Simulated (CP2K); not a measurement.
**CBr2F2 (dibromodifluoromethane) at PBE/TZV2P-MOLOPT-PBE-GTH (core potential)**

What is the energy change on altering one bond length of CBr2F2 (dibromodifluoromethane) at PBE/TZV2P-MOLOPT-PBE-GTH (core potential)? 

Program for the calculation: CP2K 2026.2.

**Experimental background.**

From NIST CCCBDB, for the gas: dipole moment 0.66 D.

The results are compared with them further down.

## 1. The system as given

The species is CBr2F2 (5 atoms), meant as a singlet with charge 0. As SMILES, `FC(F)(Br)Br`. Geometry: relaxed at PBE0-D4/def2-TZVP.

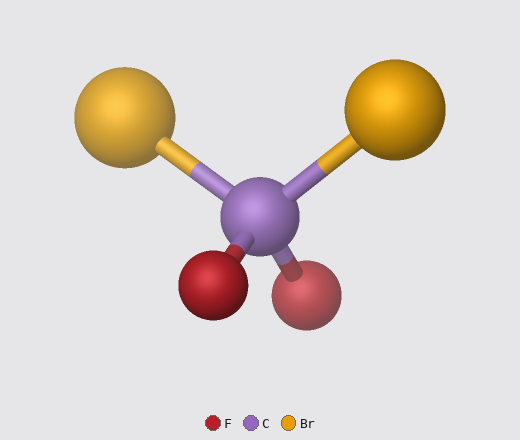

Viewed from a chosen angle; fluorine red, carbon purple, bromine amber.

## 2. The energy at PBE/TZV2P-MOLOPT-PBE-GTH (core potential)

qs.inp

```
&GLOBAL
   PROJECT_NAME qs
   RUN_TYPE ENERGY
   PRINT_LEVEL MEDIUM
&END GLOBAL
&FORCE_EVAL
   METHOD QS
   &DFT
      BASIS_SET_FILE_NAME BASIS_MOLOPT_UZH
      POTENTIAL_FILE_NAME POTENTIAL_UZH
      CHARGE 0
      MULTIPLICITY 1
      &QS
         METHOD GPW
         EPS_DEFAULT 1.0E-10
      &END QS
      &MGRID
         CUTOFF 400
         REL_CUTOFF 50
         NGRIDS 4
      &END MGRID
      ! isolated system
      &POISSON
         PERIODIC NONE
         POISSON_SOLVER MULTIPOLE
      &END POISSON
      &SCF
         SCF_GUESS ATOMIC
         EPS_SCF 1.0E-06
         MAX_SCF 40
         &OT ON
            MINIMIZER DIIS
            PRECONDITIONER FULL_ALL
         &END OT
         &OUTER_SCF
            EPS_SCF 1.0E-06
            MAX_SCF 10
         &END OUTER_SCF
      &END SCF
      &XC
         &XC_FUNCTIONAL PBE
         &END XC_FUNCTIONAL
      &END XC
      ! extra output
      &PRINT
         &MOMENTS
            PERIODIC F
            REFERENCE COM
            MAX_MOMENT 1
         &END MOMENTS
         &MO_CUBES
            NLUMO 3
            NHOMO -1
            WRITE_CUBE F
         &END MO_CUBES
         &HIRSHFELD OFF
         &END HIRSHFELD
      &END PRINT
   &END DFT
   &SUBSYS
      ! box in angstrom
      &CELL
         ABC [angstrom] 8.9 9.7 9.6
         PERIODIC NONE
      &END CELL
      &COORD
         F     -0.970400    -0.113400     0.986300
         C      0.004800    -0.087600     0.090900
         F      0.914800    -0.981400     0.446600
         Br    -0.709300    -0.561200    -1.642100
         Br     0.810000     1.669900     0.077000
      &END COORD
      &TOPOLOGY
         &CENTER_COORDINATES
         &END CENTER_COORDINATES
      &END TOPOLOGY
      &KIND F
         BASIS_SET TZV2P-MOLOPT-PBE-GTH-q7
         POTENTIAL GTH-PBE-q7
      &END KIND
      &KIND C
         BASIS_SET TZV2P-MOLOPT-PBE-GTH-q4
         POTENTIAL GTH-PBE-q4
      &END KIND
      &KIND Br
         BASIS_SET TZV2P-MOLOPT-PBE-GTH-q7
         POTENTIAL GTH-PBE-q7
      &END KIND
   &END SUBSYS
&END FORCE_EVAL
```

The run is started by

```sh
OMP_NUM_THREADS=1 cp2k.psmp -i qs.inp -o qs.out
```

The program printed:

```text
CP2K| version string:                                       CP2K version 2026.2
[...]
 GLOBAL| Method name                                                        CP2K
[...]
 GLOBAL| Run type                                                         ENERGY
[...]
 DFT| Spin restricted Kohn-Sham (RKS) calculation                            RKS
 DFT| Multiplicity                                                             1
[...]
 DFT| Charge                                                                   0
[...]
 FUNCTIONAL| PBE:
 QS| Method:                                                                 GPW
[...]
 QS| Density cutoff [a.u.]:                                                200.0
[...]
 QS| Relative density cutoff [a.u.]:                                        25.0
[...]
                             - Atoms:                                          5
[...]
                             - Spherical basis functions:                    145
[...]
 Number of electrons:                                                         32
[...]
     1 OT DIIS     0.15E+00    0.7     0.11532157       -79.0072394671 -7.90E+01
[...]
    27 OT DIIS     0.15E+00    0.8     0.00000069       -80.9899724041 -1.22E-10
  *** SCF run converged in    27 steps ***
[...]
  Overlap energy of the core charge distribution:               0.00000003241171
  Self energy of the core charge distribution:               -197.28025263541903
  Core Hamiltonian energy:                                     52.71964540041196
  Hartree energy:                                              79.80331456449632
  Exchange-correlation energy:                                -16.23267976596782
  Total energy:                                               -80.98997240406686
[...]
                     Mulliken Population Analysis
 #  Atom  Element  Kind  Atomic population                           Net charge
       1     F        1          7.245460                             -0.245460
       2     C        2          3.320692                              0.679308
       3     F        1          7.245665                             -0.245665
       4     Br       3          7.094399                             -0.094399
       5     Br       3          7.093785                             -0.093785
 # Total charge                             32.000000                  0.000000
[...]
  Dipole moment [Debye]
    X=  0.1548643E-01 Y=  0.2185156E+00 Z= -0.2827902E+00  Total=      0.3577138
[...]
 WARNING : did not converge in ot_eigensolver
 number of iterations          299  exceeded maximum
 current gradient / target gradient   2.7567874973192055E-004  /    1.0000000000000001E-005
[...]
 HOMO - LUMO gap [eV] :    4.541977
 ENERGY| Total FORCE_EVAL ( QS ) energy [hartree]            -80.989972404066862
[...]
```

Run time: 23 s. Hardware: 1 thread of Arm Neoverse V2, shared host; peak memory 0.67 GiB.

## 3. The distorted shape

mol.inp

```
&GLOBAL
  PROJECT mol
  RUN_TYPE ENERGY
  PRINT_LEVEL MEDIUM
&END GLOBAL

&FORCE_EVAL
  METHOD QS
  &DFT
    BASIS_SET_FILE_NAME BASIS_MOLOPT_UZH
    POTENTIAL_FILE_NAME POTENTIAL_UZH
    &QS
      METHOD GPW
      EPS_DEFAULT 1.0E-10
    &END QS
    # real-space grids
    &MGRID
      CUTOFF 400
      REL_CUTOFF 50
      NGRIDS 4
    &END MGRID
    # no periodic images
    &POISSON
      PERIODIC NONE
      POISSON_SOLVER MULTIPOLE
    &END POISSON
    # SCF settings
    &SCF
      SCF_GUESS ATOMIC
      EPS_SCF 1.0E-06
      MAX_SCF 100
      ADDED_MOS 5
      &DIAGONALIZATION
        ALGORITHM STANDARD
      &END DIAGONALIZATION
      &MIXING
        METHOD BROYDEN_MIXING
        ALPHA 0.2
        NBUFFER 8
      &END MIXING
    &END SCF
    # functional
    &XC
      &XC_FUNCTIONAL PBE
      &END XC_FUNCTIONAL
    &END XC
    # extra output
    &PRINT
      &MOMENTS
        PERIODIC F
        REFERENCE COM
        MAX_MOMENT 1
      &END MOMENTS
      &MO ON
        ENERGIES T
        OCCUPATION_NUMBERS T
        NDIGITS 6
        &EACH
          QS_SCF 0
        &END EACH
        ADD_LAST NUMERIC
      &END MO
      &HIRSHFELD OFF
      &END HIRSHFELD
    &END PRINT
  &END DFT
  # structure
  &SUBSYS
    &CELL
      ABC 9 10.2 9.6
      PERIODIC NONE
    &END CELL
    &COORD
      F      3.489018     4.378720     6.114200
      C      4.464218     4.404519     5.218800
      F      5.374218     3.510719     5.574500
      Br     3.750118     3.930920     3.485800
      Br     5.510982     6.689280     5.200730
    &END COORD
    &KIND F
      BASIS_SET TZV2P-MOLOPT-PBE-GTH-q7
      POTENTIAL GTH-PBE-q7
    &END KIND
    &KIND C
      BASIS_SET TZV2P-MOLOPT-PBE-GTH-q4
      POTENTIAL GTH-PBE-q4
    &END KIND
    &KIND Br
      BASIS_SET TZV2P-MOLOPT-PBE-GTH-q7
      POTENTIAL GTH-PBE-q7
    &END KIND
  &END SUBSYS
&END FORCE_EVAL
```

The run is started by

```sh
OMP_NUM_THREADS=1 cp2k.psmp -i mol.inp -o mol.out
```

The program printed:

```text
CP2K| version string:                                       CP2K version 2026.2
[...]
 GLOBAL| Method name                                                        CP2K
[...]
 GLOBAL| Run type                                                         ENERGY
[...]
 DFT| Spin restricted Kohn-Sham (RKS) calculation                            RKS
 DFT| Multiplicity                                                             1
[...]
 DFT| Charge                                                                   0
[...]
 FUNCTIONAL| PBE:
 QS| Method:                                                                 GPW
[...]
 QS| Density cutoff [a.u.]:                                                200.0
[...]
 QS| Relative density cutoff [a.u.]:                                        25.0
[...]
                             - Atoms:                                          5
[...]
                             - Spherical basis functions:                    145
[...]
 Number of electrons:                                                         32
[...]
     1 NoMix/Diag. 0.20E+00    0.9     0.73128267       -81.0847953456 -8.11E+01
[...]
    24 Broy./Diag. 0.20E+00    1.1     0.00000038       -80.9540777543 -6.42E-07
  *** SCF run converged in    24 steps ***
[...]
  Overlap energy of the core charge distribution:               0.00000002106129
  Self energy of the core charge distribution:               -197.28025263541903
  Core Hamiltonian energy:                                     52.36504790645132
  Hartree energy:                                              80.06384829807227
  Exchange-correlation energy:                                -16.10272134443278
  Total energy:                                               -80.95407775426692
[...]
                     Mulliken Population Analysis
 #  Atom  Element  Kind  Atomic population                           Net charge
       1     F        1          7.208544                             -0.208544
       2     C        2          3.419495                              0.580505
       3     F        1          7.208891                             -0.208891
       4     Br       3          7.017699                             -0.017699
       5     Br       3          7.145372                             -0.145372
 # Total charge                             32.000000                 -0.000000
[...]
  Dipole moment [Debye]
    X= -0.9309380E+00 Y= -0.1611275E+01 Z= -0.6160219E+00  Total=      1.9601880
 ENERGY| Total FORCE_EVAL ( QS ) energy [hartree]            -80.954077754266919
[...]
```

Wall time 26 s (1 thread of Arm Neoverse V2, shared host); peak memory 1.3 GiB.

## 4. Results

Level: PBE/TZV2P-MOLOPT-PBE-GTH (core potential).

```
                                                          quantity         value
                                         first shape: total energy  -80.98997 Eh
                                        first shape: dipole moment        0.36 D
                                          first shape: HOMO energy      -7.19 eV
                                          first shape: LUMO energy      -2.65 eV
                                        first shape: HOMO–LUMO gap       4.54 eV
                                     distorted shape: total energy  -80.95408 Eh
                                    distorted shape: dipole moment        1.96 D
                                      distorted shape: HOMO energy      -6.90 eV
                                      distorted shape: LUMO energy      -4.94 eV
                                    distorted shape: HOMO–LUMO gap       1.97 eV
energy change with the C2–Br5 bond stretched from 1.933 to 2.513 Å      0.977 eV
```

What this shows: With the C2–Br5 bond stretched from 1.933 to 2.513 Å the energy rises by 0.98 eV (94.2 kJ/mol). The first shape isn't relaxed at this level, so the change isn't measured from a minimum. Experiment gives 0.66 D for the dipole moment (NIST CCCBDB), so the computed value is 0.30 D (46 %) too low.
